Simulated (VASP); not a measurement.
# W₂N₃: density of states

W₂N₃ (space group P6₃/mmc, No. 194); a = 2.901 Å and c = 15.789 Å. An r²SCAN calculation by VASP (a plane-wave cutoff of 520 eV and 18 × 18 × 3 k-points). The cell was relaxed with r²SCAN. Zero is the Fermi level.

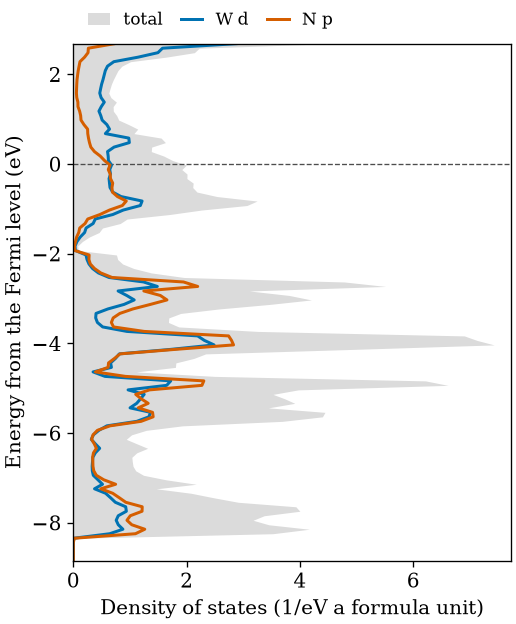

The density of states at the Fermi level is 2.0 per eV and formula unit; within 0.3 eV of it the states are a mix of W d (35 %) and N p (30 %). By $\gamma = \pi^2 k_B^2 N(E_F)/3$ this means an electronic heat capacity of 4.6 mJ/(mol K²) times the temperature, before electron–phonon coupling raises it. The filled states reach without a break from zero down to about −8.3 eV and hold 21 electrons a formula unit; taken together they are a mix of N p (35 %) and W d (30 %). The uppermost eV alone is a mix of W d (35 %) and N p (30 %). The run's other 22 electrons a formula unit lie deeper. The curves by orbital and the shares of the total count only what lies inside spheres round the atoms; the rest lies between them. The run leaves out spin–orbit coupling, which for W splits and shifts bands noticeably. Whether W₂N₃ takes this structure at room conditions isn't tested here.

Measured cost: 17 min on 2 MPI ranks of AMD EPYC 9R14 (Zen 4), shared host (VASP, SCF and DOS, r2SCAN, W2N3, 10 atoms, k-mesh 18×18×3, cutoff 520 eV).
